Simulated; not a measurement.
**Al₂O (singlet): PBE, r2SCAN, PBE0, B3LYP, wB97M-V, B2PLYP, PBE-QIDH, RPA-PBE over vertical spin and charge gaps, cc-pVTZ**

Aim: run Al₂O (singlet) with these functionals over vertical spin and charge gaps, and hold them against the top wave-function level at the same points.

Method: cc-pVTZ, all electrons in the functionals, frozen cores in the correlation of double hybrids and RPA; program: unnamed code, Gaussian basis.

The runs, in order: PBE, r2SCAN, PBE0, B3LYP, wB97M-V, B2PLYP, PBE-QIDH, RPA-PBE, at charge 0, singlet; charge 0, triplet; charge 1, doublet (not every functional at every point).

3 further runs of the same task are left out: 2 for a known fault of the program, 1 set aside as unsound or not needed.

## Step 1: The system

The geometry is a PBE0/def2-TZVP stationary point (not a proven minimum).

3 atoms, charge 0, spin multiplicity 1.

Atoms are counted from 1 here; the program's logs count them from 0.

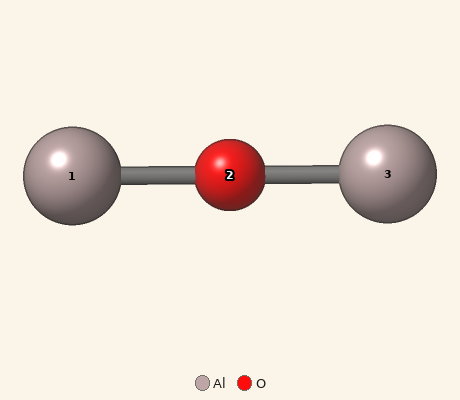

The structure; aluminium light grey, oxygen red; atoms are numbered from 1 in the order of the file.

No dispersion term is added; wB97M-V holds VV10 nonlocal correlation. B3LYP takes the VWN-RPA correlation.

The geometry shown and the zero of energy belong to the point charge 0, singlet. The yardstick, RCCSDT(Q), and other wave-function levels (R restricted, U unrestricted, valence and pair active spaces) come from earlier runs.

## Step 2: PBE, charge 0, singlet

File in.yaml:

```yaml
crystal:
  periodic: [false, false, false]
  atoms:
    - {symbol: Al, position_ang: [0.000000, 0.000000, 1.704700]}
    - {symbol: O, position_ang: [0.000000, 0.000000, 0.000000]}
    - {symbol: Al, position_ang: [0.000000, 0.000000, -1.704700]}
basis:
  gaussian: {orbitals: cc-pVTZ}
hamiltonian: {xc: {name: PBE}}
output: {orbitals: {seedname: orbitals}}
```

Launch:

```sh
$ dft run in.yaml --threads 1 --pin off --events-out ev --progress --plain --max-ram 4096MiB --backend cpu
```

Output:

```text
Functional definition: PBE
  name "PBE"
  cite "Perdew, Burke & Ernzerhof, Phys. Rev. Lett. 77, 3865 (1996) doi:10.1103/PhysRevLett.77.3865"
  parent pbe
  parameter kappa = 0.804
  parameter beta = 0.06672455060314922
  exchange = pbe_x(kappa = kappa, mu = beta*pi^2/3)
  correlation = pbe_c(beta = beta)
713 factors; their error is unknown
mean field evaluation 1: about -15224.1210 eV, gradient 7.9e1 eV
mean field evaluation 2: about -15048.6556 eV, gradient 1.9e2 eV
mean field evaluation 4: about -15234.4009 eV, gradient 7.7e0 eV
mean field evaluation 8: about -15234.6714 eV, gradient 4.3e-2 eV
mean field evaluation 16: about -15234.6573 eV, gradient 7.0e-6 eV
mean field -15234.65730873 eV, -559.8633296741 hartree, gradient 7.0e-6 eV, S^2 0.000000; 0 other end points of the search recorded, 0 dependent functions left out
reference -15234.65733776 eV, -559.8633307411 hartree; 17, 17 occupied and 81, 81 virtual orbitals, 713 factors
Total energy: -15234.65733776 eV, -559.8633307411 hartree
```

Run time: 1 s. Hardware: 1 thread of AMD EPYC 7R13, shared host.

## Step 3: PBE, charge 0, triplet

Edit in.yaml of step 2 so:

```diff
@@ -8,2 +8,3 @@
   gaussian: {orbitals: cc-pVTZ}
+magnetization: {spin_polarized: true, initial_magnetization: 2}
 hamiltonian: {xc: {name: PBE}}
```

Launch:

```sh
$ dft run in.yaml --threads 2 --pin off --events-out ev --progress --plain --max-ram 24576MiB --backend cuda --devices 0, --max-vram 18GiB
```

Output, shortened:

```text
Functional definition: PBE
  name "PBE"
  cite "Perdew, Burke & Ernzerhof, Phys. Rev. Lett. 77, 3865 (1996) doi:10.1103/PhysRevLett.77.3865"
  parent pbe
[...]
713 factors; their error is unknown
[...]
mean field -15231.81927322 eV, -559.7590337928 hartree, gradient 5.7e-6 eV, S^2 2.002616; 14 other end points of the search recorded, 0 dependent functions left out
reference -15231.81930484 eV, -559.7590349551 hartree; 18, 16 occupied and 80, 82 virtual orbitals, 713 factors
Total energy: -15231.81930484 eV, -559.7590349551 hartree
```

It took 11 s on 1 × H100 (card shared with other runs) with 2 threads of AMD EPYC 7R13, shared host; peak host memory 0.77 GiB.

From the report: ⟨S²⟩ of the determinant 2.003 (pure triplet: 2.00).

From charge 0, singlet: +273.8 kJ/mol.

## Step 4: PBE, charge 1, doublet

Edit in.yaml of step 3 so:

```diff
@@ -8,3 +8,4 @@
   gaussian: {orbitals: cc-pVTZ}
-magnetization: {spin_polarized: true, initial_magnetization: 2}
+total_charge: 1
+magnetization: {spin_polarized: true, initial_magnetization: 1}
 hamiltonian: {xc: {name: PBE}}
```

Same command.

Output:

```text
Functional definition: PBE
  name "PBE"
  cite "Perdew, Burke & Ernzerhof, Phys. Rev. Lett. 77, 3865 (1996) doi:10.1103/PhysRevLett.77.3865"
  parent pbe
  parameter kappa = 0.804
  parameter beta = 0.06672455060314922
  exchange = pbe_x(kappa = kappa, mu = beta*pi^2/3)
  correlation = pbe_c(beta = beta)
713 factors; their error is unknown
mean field evaluation 1: about -15196.5844 eV, gradient 9.4e1 eV
mean field evaluation 2: about -14968.4595 eV, gradient 1.5e2 eV
mean field evaluation 4: about -15226.7377 eV, gradient 5.4e0 eV
mean field evaluation 8: about -15226.9003 eV, gradient 9.3e-2 eV
mean field evaluation 16: about -15226.9004 eV, gradient 2.8e-5 eV
mean field -15226.90040814 eV, -559.5782688355 hartree, gradient 5.5e-6 eV, S^2 0.754227; 2 other end points of the search recorded, 0 dependent functions left out
reference -15226.90044379 eV, -559.5782701455 hartree; 17, 16 occupied and 81, 82 virtual orbitals, 713 factors
Total energy: -15226.90044379 eV, -559.5782701455 hartree
```

Run time: 6 s. Hardware: 1 × H100 (card shared with other runs) with 2 threads of AMD EPYC 7R13, shared host; peak host memory 0.77 GiB.

From the report: ⟨S²⟩ of the determinant 0.754 (pure doublet: 0.75).

From charge 0, singlet: +748.4 kJ/mol.

## Step 5: r2SCAN, charge 0, singlet

Edit in.yaml of step 4 so:

```diff
@@ -8,5 +8,3 @@
   gaussian: {orbitals: cc-pVTZ}
-total_charge: 1
-magnetization: {spin_polarized: true, initial_magnetization: 1}
-hamiltonian: {xc: {name: PBE}}
-output: {orbitals: {seedname: orbitals}}
+hamiltonian: {xc: {name: r2SCAN}}
+output: {forces: true}
```

Launch:

```sh
$ dft run in.yaml --threads 1 --pin off --events-out ev --progress --plain --max-ram 4096MiB --backend cpu
```

Output, shortened:

```text
Functional definition: r2SCAN
  name "r2SCAN"
  cite "Furness, Kaplan, Ning, Perdew & Sun, J. Phys. Chem. Lett. 11, 8208 (2020) doi:10.1021/acs.jpclett.0c02405"
  cite "Furness, Kaplan, Ning, Perdew & Sun, J. Phys. Chem. Lett. 11, 9248 (2020) doi:10.1021/acs.jpclett.0c03077"
  parent r2scan
[...]
713 factors; their error is unknown
[...]
mean field -15241.56693222 eV, -560.1172536539 hartree, gradient 2.2e-5 eV, S^2 0.000000; 0 other end points of the search recorded, 0 dependent functions left out
[...]
reference -15241.56694142 eV, -560.1172539920 hartree; 17, 17 occupied and 81, 81 virtual orbitals, 713 factors
Total energy: -15241.56694142 eV, -560.1172539920 hartree
Atom 0 at     0.000000     0.000000     1.704700 Å, force     0.000000     0.000000     0.297209 eV/Å
Atom 1 at     0.000000     0.000000     0.000000 Å, force    -0.000000     0.000000    -0.000000 eV/Å
Atom 2 at     0.000000     0.000000    -1.704700 Å, force     0.000000    -0.000000    -0.297209 eV/Å
Dipole moment:     0.000000     0.000000     0.000000 e Å
```

Run time: 2.6 s. Hardware: 1 thread of AMD EPYC 7R13, shared host.

## Step 6: r2SCAN, charge 0, triplet

Edit in.yaml of step 5 so:

```diff
@@ -8,2 +8,3 @@
   gaussian: {orbitals: cc-pVTZ}
+magnetization: {spin_polarized: true, initial_magnetization: 2}
 hamiltonian: {xc: {name: r2SCAN}}
```

Launch:

```sh
$ dft run in.yaml --threads 2 --pin off --events-out ev --progress --plain --max-ram 24576MiB --backend cuda --devices 0, --max-vram 18GiB
```

Output, shortened:

```text
Functional definition: r2SCAN
  name "r2SCAN"
  cite "Furness, Kaplan, Ning, Perdew & Sun, J. Phys. Chem. Lett. 11, 8208 (2020) doi:10.1021/acs.jpclett.0c02405"
  cite "Furness, Kaplan, Ning, Perdew & Sun, J. Phys. Chem. Lett. 11, 9248 (2020) doi:10.1021/acs.jpclett.0c03077"
  parent r2scan
[...]
713 factors; their error is unknown
[...]
mean field -15238.87334115 eV, -560.0182660079 hartree, gradient 2.5e-5 eV, S^2 2.002848; 12 other end points of the search recorded, 0 dependent functions left out
[...]
reference -15238.87335685 eV, -560.0182665849 hartree; 18, 16 occupied and 80, 82 virtual orbitals, 713 factors
WARN: the results are in doubt because the forces break the atoms' symmetry
Total energy: -15238.87335685 eV, -560.0182665849 hartree
Atom 0 at     0.000000     0.000000     1.704700 Å, force     0.000000    -0.000000     0.296712 eV/Å
Atom 1 at     0.000000     0.000000     0.000000 Å, force    -0.000000     0.000000    -0.256711 eV/Å
Atom 2 at     0.000000     0.000000    -1.704700 Å, force     0.000000    -0.000000    -0.040001 eV/Å
Dipole moment:     0.000000     0.000000    -0.008594 e Å
In doubt: the forces break the atoms' symmetry
```

Wall time 8 s (1 × H100 (card shared with other runs) with 2 threads of AMD EPYC 7R13, shared host); peak host memory 0.79 GiB.

From the report: ⟨S²⟩ of the determinant 2.003 (pure triplet: 2.00). Mind the lines of doubt at the end of the log.

From charge 0, singlet: +259.9 kJ/mol.

## Step 7: r2SCAN, charge 1, doublet

Edit in.yaml of step 6 so:

```diff
@@ -8,3 +8,4 @@
   gaussian: {orbitals: cc-pVTZ}
-magnetization: {spin_polarized: true, initial_magnetization: 2}
+total_charge: 1
+magnetization: {spin_polarized: true, initial_magnetization: 1}
 hamiltonian: {xc: {name: r2SCAN}}
```

The command is unchanged.

Output, shortened:

```text
Functional definition: r2SCAN
  name "r2SCAN"
  cite "Furness, Kaplan, Ning, Perdew & Sun, J. Phys. Chem. Lett. 11, 8208 (2020) doi:10.1021/acs.jpclett.0c02405"
  cite "Furness, Kaplan, Ning, Perdew & Sun, J. Phys. Chem. Lett. 11, 9248 (2020) doi:10.1021/acs.jpclett.0c03077"
  parent r2scan
[...]
713 factors; their error is unknown
[...]
mean field -15233.76242328 eV, -559.8304432406 hartree, gradient 3.5e-5 eV, S^2 0.759533; 2 other end points of the search recorded, 0 dependent functions left out
[...]
reference -15233.76244020 eV, -559.8304438624 hartree; 17, 16 occupied and 81, 82 virtual orbitals, 713 factors
Total energy: -15233.76244020 eV, -559.8304438624 hartree
Atom 0 at     0.000000     0.000000     1.704700 Å, force     0.000000    -0.000000     0.072140 eV/Å
Atom 1 at     0.000000     0.000000     0.000000 Å, force     0.000000     0.000000    -0.000000 eV/Å
Atom 2 at     0.000000     0.000000    -1.704700 Å, force    -0.000000    -0.000000    -0.072140 eV/Å
Dipole moment:     0.000000     0.000000     0.000000 e Å
```

It took 6.5 s on 1 × H100 (card shared with other runs) with 2 threads of AMD EPYC 7R13, shared host; peak host memory 0.8 GiB.

From the report: ⟨S²⟩ of the determinant 0.760 (pure doublet: 0.75).

From charge 0, singlet: +753.0 kJ/mol.

## Step 8: PBE0, charge 0, singlet

Edit in.yaml of step 7 so:

```diff
@@ -8,5 +8,3 @@
   gaussian: {orbitals: cc-pVTZ}
-total_charge: 1
-magnetization: {spin_polarized: true, initial_magnetization: 1}
-hamiltonian: {xc: {name: r2SCAN}}
-output: {forces: true}
+hamiltonian: {xc: {name: PBE0}}
+output: {forces: true, orbitals: {seedname: orbitals}}
```

Launch:

```sh
$ dft run in.yaml --threads 1 --pin off --events-out ev --progress --plain --max-ram 4096MiB --backend cpu
```

Output, shortened:

```text
Functional definition: PBE0
  name "PBE0"
  cite "Adamo & Barone, J. Chem. Phys. 110, 6158 (1999) doi:10.1063/1.478522"
  cite "Perdew, Burke & Ernzerhof, Phys. Rev. Lett. 77, 3865 (1996) doi:10.1103/PhysRevLett.77.3865"
  parent pbe
[...]
737 factors; their error is unknown
[...]
mean field -15235.74407291 eV, -559.9032675210 hartree, gradient 2.4e-5 eV, S^2 0.000000; 0 other end points of the search recorded, 0 dependent functions left out
[...]
reference -15235.74409519 eV, -559.9032683401 hartree; 17, 17 occupied and 81, 81 virtual orbitals, 737 factors
Total energy: -15235.74409519 eV, -559.9032683401 hartree
Atom 0 at     0.000000     0.000000     1.704700 Å, force    -0.000000     0.000000     0.252576 eV/Å
Atom 1 at     0.000000     0.000000     0.000000 Å, force     0.000000    -0.000000    -0.000000 eV/Å
Atom 2 at     0.000000     0.000000    -1.704700 Å, force    -0.000000     0.000000    -0.252576 eV/Å
Dipole moment:     0.000000     0.000000     0.000000 e Å
```

Wall time 1.7 s (1 thread of AMD EPYC 7R13, shared host).

## Step 9: PBE0, charge 0, triplet

Edit in.yaml of step 8 so:

```diff
@@ -8,2 +8,3 @@
   gaussian: {orbitals: cc-pVTZ}
+magnetization: {spin_polarized: true, initial_magnetization: 2}
 hamiltonian: {xc: {name: PBE0}}
```

Launch:

```sh
$ dft run in.yaml --threads 2 --pin off --events-out ev --progress --plain --max-ram 24576MiB --backend cuda --devices 0, --max-vram 18GiB
```

Output, shortened:

```text
Functional definition: PBE0
  name "PBE0"
  cite "Adamo & Barone, J. Chem. Phys. 110, 6158 (1999) doi:10.1063/1.478522"
  cite "Perdew, Burke & Ernzerhof, Phys. Rev. Lett. 77, 3865 (1996) doi:10.1103/PhysRevLett.77.3865"
  parent pbe
[...]
737 factors; their error is unknown
[...]
mean field -15232.86881827 eV, -559.7976038619 hartree, gradient 7.8e-5 eV, S^2 2.002024; 6 other end points of the search recorded, 0 dependent functions left out
[...]
reference -15232.86884252 eV, -559.7976047533 hartree; 18, 16 occupied and 80, 82 virtual orbitals, 737 factors
WARN: the results are in doubt because the forces break the atoms' symmetry
Total energy: -15232.86884252 eV, -559.7976047533 hartree
Atom 0 at     0.000000     0.000000     1.704700 Å, force    -0.000000     0.000000     0.216220 eV/Å
Atom 1 at     0.000000     0.000000     0.000000 Å, force     0.000000    -0.000000    -0.220148 eV/Å
Atom 2 at     0.000000     0.000000    -1.704700 Å, force    -0.000000     0.000000     0.003929 eV/Å
Dipole moment:     0.000000     0.000000    -0.062057 e Å
In doubt: the forces break the atoms' symmetry
```

Run time: 12 s. Hardware: 1 × H100 (card shared with other runs) with 2 threads of AMD EPYC 7R13, shared host; peak host memory 0.8 GiB.

From the report: ⟨S²⟩ of the determinant 2.002 (pure triplet: 2.00). Mind the lines of doubt at the end of the log.

From charge 0, singlet: +277.4 kJ/mol.

## Step 10: PBE0, charge 1, doublet

Edit in.yaml of step 9 so:

```diff
@@ -8,3 +8,4 @@
   gaussian: {orbitals: cc-pVTZ}
-magnetization: {spin_polarized: true, initial_magnetization: 2}
+total_charge: 1
+magnetization: {spin_polarized: true, initial_magnetization: 1}
 hamiltonian: {xc: {name: PBE0}}
```

The command is unchanged.

Output, shortened:

```text
Functional definition: PBE0
  name "PBE0"
  cite "Adamo & Barone, J. Chem. Phys. 110, 6158 (1999) doi:10.1063/1.478522"
  cite "Perdew, Burke & Ernzerhof, Phys. Rev. Lett. 77, 3865 (1996) doi:10.1103/PhysRevLett.77.3865"
  parent pbe
[...]
737 factors; their error is unknown
[...]
mean field -15227.80675154 eV, -559.6115763409 hartree, gradient 1.9e-5 eV, S^2 0.760075; 0 other end points of the search recorded, 0 dependent functions left out
[...]
reference -15227.80677808 eV, -559.6115773164 hartree; 17, 16 occupied and 81, 82 virtual orbitals, 737 factors
Total energy: -15227.80677808 eV, -559.6115773164 hartree
Atom 0 at     0.000000     0.000000     1.704700 Å, force    -0.000000     0.000000     0.035226 eV/Å
Atom 1 at     0.000000     0.000000     0.000000 Å, force     0.000000    -0.000000     0.000000 eV/Å
Atom 2 at     0.000000     0.000000    -1.704700 Å, force    -0.000000     0.000000    -0.035226 eV/Å
Dipole moment:     0.000000     0.000000     0.000000 e Å
```

Run time: 8 s. Hardware: 1 × H100 (card shared with other runs) with 2 threads of AMD EPYC 7R13, shared host; peak host memory 0.79 GiB.

From the report: ⟨S²⟩ of the determinant 0.760 (pure doublet: 0.75).

From charge 0, singlet: +765.8 kJ/mol.

## Step 11: B3LYP, charge 0, singlet

Edit in.yaml of step 10 so:

```diff
@@ -8,5 +8,2 @@
   gaussian: {orbitals: cc-pVTZ}
-total_charge: 1
-magnetization: {spin_polarized: true, initial_magnetization: 1}
-hamiltonian: {xc: {name: PBE0}}
-output: {forces: true, orbitals: {seedname: orbitals}}
+hamiltonian: {xc: {name: B3LYP}}
```

Launch:

```sh
$ dft run in.yaml --threads 1 --pin off --events-out ev --progress --plain --max-ram 4096MiB --backend cpu
```

Output:

```text
Functional definition: B3LYP
  name "B3LYP"
  cite "Stephens, Devlin, Chabalowski & Frisch, J. Phys. Chem. 98, 11623 (1994) doi:10.1021/j100096a001"
  cite "Becke, Phys. Rev. A 38, 3098 (1988) doi:10.1103/PhysRevA.38.3098"
  cite "Lee, Yang & Parr, Phys. Rev. B 37, 785 (1988) doi:10.1103/PhysRevB.37.785"
  cite "Vosko, Wilk & Nusair, Can. J. Phys. 58, 1200 (1980) doi:10.1139/p80-159"
  parameter a0 = 0.2
  parameter ax = 0.72
  parameter ac = 0.81
  exchange = (1 - a0 - ax)*slater_x + ax*b88_x + a0*exact_x
  correlation = (1 - ac)*vwn_rpa_c + ac*lyp_c
737 factors; their error is unknown
mean field evaluation 1: about -15236.0255 eV, gradient 7.4e1 eV
mean field evaluation 2: about -15145.8377 eV, gradient 1.8e2 eV
mean field evaluation 4: about -15245.4360 eV, gradient 1.6e0 eV
mean field evaluation 8: about -15245.4478 eV, gradient 3.9e-2 eV
mean field -15245.47422542 eV, -560.2608440307 hartree, gradient 4.5e-5 eV, S^2 0.000000; 0 other end points of the search recorded, 0 dependent functions left out
reference -15245.47440916 eV, -560.2608507828 hartree; 17, 17 occupied and 81, 81 virtual orbitals, 737 factors
Total energy: -15245.47440916 eV, -560.2608507828 hartree
```

Wall time 1.2 s (1 thread of AMD EPYC 7R13, shared host).

## Step 12: B3LYP, charge 0, triplet

Edit in.yaml of step 11 so:

```diff
@@ -8,2 +8,3 @@
   gaussian: {orbitals: cc-pVTZ}
+magnetization: {spin_polarized: true, initial_magnetization: 2}
 hamiltonian: {xc: {name: B3LYP}}
```

Launch:

```sh
$ dft run in.yaml --threads 2 --pin off --events-out ev --progress --plain --max-ram 24576MiB --backend cuda --devices 0, --max-vram 18GiB
```

Output, shortened:

```text
Functional definition: B3LYP
  name "B3LYP"
  cite "Stephens, Devlin, Chabalowski & Frisch, J. Phys. Chem. 98, 11623 (1994) doi:10.1021/j100096a001"
  cite "Becke, Phys. Rev. A 38, 3098 (1988) doi:10.1103/PhysRevA.38.3098"
  cite "Lee, Yang & Parr, Phys. Rev. B 37, 785 (1988) doi:10.1103/PhysRevB.37.785"
  cite "Vosko, Wilk & Nusair, Can. J. Phys. 58, 1200 (1980) doi:10.1139/p80-159"
[...]
737 factors; their error is unknown
[...]
mean field -15242.38834968 eV, -560.1474401889 hartree, gradient 1.3e-5 eV, S^2 2.002196; 8 other end points of the search recorded, 0 dependent functions left out
reference -15242.38853776 eV, -560.1474471008 hartree; 18, 16 occupied and 80, 82 virtual orbitals, 737 factors
Total energy: -15242.38853776 eV, -560.1474471008 hartree
```

It took 15 s on 1 × H100 (card shared with other runs) with 2 threads of AMD EPYC 7R13, shared host; peak host memory 0.79 GiB.

From the report: ⟨S²⟩ of the determinant 2.002 (pure triplet: 2.00).

From charge 0, singlet: +297.7 kJ/mol.

## Step 13: B3LYP, charge 1, doublet

Edit in.yaml of step 12 so:

```diff
@@ -8,3 +8,4 @@
   gaussian: {orbitals: cc-pVTZ}
-magnetization: {spin_polarized: true, initial_magnetization: 2}
+total_charge: 1
+magnetization: {spin_polarized: true, initial_magnetization: 1}
 hamiltonian: {xc: {name: B3LYP}}
```

Launched as before.

Output, shortened:

```text
Functional definition: B3LYP
  name "B3LYP"
  cite "Stephens, Devlin, Chabalowski & Frisch, J. Phys. Chem. 98, 11623 (1994) doi:10.1021/j100096a001"
  cite "Becke, Phys. Rev. A 38, 3098 (1988) doi:10.1103/PhysRevA.38.3098"
  cite "Lee, Yang & Parr, Phys. Rev. B 37, 785 (1988) doi:10.1103/PhysRevB.37.785"
  cite "Vosko, Wilk & Nusair, Can. J. Phys. 58, 1200 (1980) doi:10.1139/p80-159"
[...]
737 factors; their error is unknown
[...]
mean field -15237.52585212 eV, -559.9687466996 hartree, gradient 2.3e-5 eV, S^2 0.756570; 0 other end points of the search recorded, 0 dependent functions left out
reference -15237.52605504 eV, -559.9687541566 hartree; 17, 16 occupied and 81, 82 virtual orbitals, 737 factors
Total energy: -15237.52605504 eV, -559.9687541566 hartree
```

It took 4.8 s on 1 × H100 (card shared with other runs) with 2 threads of AMD EPYC 7R13, shared host; peak host memory 0.78 GiB.

From the report: ⟨S²⟩ of the determinant 0.757 (pure doublet: 0.75).

From charge 0, singlet: +766.9 kJ/mol.

## Step 14: wB97M-V, charge 0, singlet

Edit in.yaml of step 13 so:

```diff
@@ -8,4 +8,3 @@
   gaussian: {orbitals: cc-pVTZ}
-total_charge: 1
-magnetization: {spin_polarized: true, initial_magnetization: 1}
-hamiltonian: {xc: {name: B3LYP}}
+hamiltonian: {xc: {name: wB97M-V}}
+output: {forces: true, orbitals: {seedname: orbitals}}
```

Launch:

```sh
$ dft run in.yaml --threads 1 --pin off --events-out ev --progress --plain --max-ram 4096MiB --backend cpu
```

Output, shortened:

```text
Functional definition: wB97M-V
  name "wB97M-V"
  cite "Mardirossian & Head-Gordon, J. Chem. Phys. 144, 214110 (2016) doi:10.1063/1.4952647"
  cite "Becke, J. Chem. Phys. 107, 8554 (1997) doi:10.1063/1.475007"
  cite "Vydrov & Van Voorhis, J. Chem. Phys. 133, 244103 (2010) doi:10.1063/1.3521275"
  # Of w^i u^j: cxij and so on, Table III.
[...]
  gx(w, u) = 1 - cx + cx01*u + cx10*w
  gss(w, u) = css00 + css04*u^4 + css10*w + css20*w^2 + css43*w^4*u^3
  gos(w, u) = cos00 + cos10*w + (cos20 + cos21*u)*w^2 + (cos60 + cos61*u)*w^6
[...]
      + integral(e_c_pw_mod_opposite_spin*gos(b97_w_opposite, b97_u_opposite)) + vv10(b, c)
713 factors; their error is unknown
152 factors; integrals over basis functions are off by at most 7.0e-5 eV
[...]
mean field -15243.32506195 eV, -560.1818637297 hartree, gradient 3.1e-5 eV, S^2 0.000000; 0 other end points of the search recorded, 0 dependent functions left out
[...]
reference -15243.32509828 eV, -560.1818650649 hartree; 17, 17 occupied and 81, 81 virtual orbitals, 713 factors
Total energy: -15243.32509828 eV, -560.1818650649 hartree
Atom 0 at     0.000000     0.000000     1.704700 Å, force    -0.000000    -0.000000     0.387988 eV/Å
Atom 1 at     0.000000     0.000000     0.000000 Å, force     0.000000    -0.000000     0.000000 eV/Å
Atom 2 at     0.000000     0.000000    -1.704700 Å, force     0.000000    -0.000000    -0.387988 eV/Å
Dipole moment:     0.000000     0.000000     0.000000 e Å
```

Wall time 5 s (1 thread of AMD EPYC 7R13, shared host).

(Continued in part 2 of 2.)
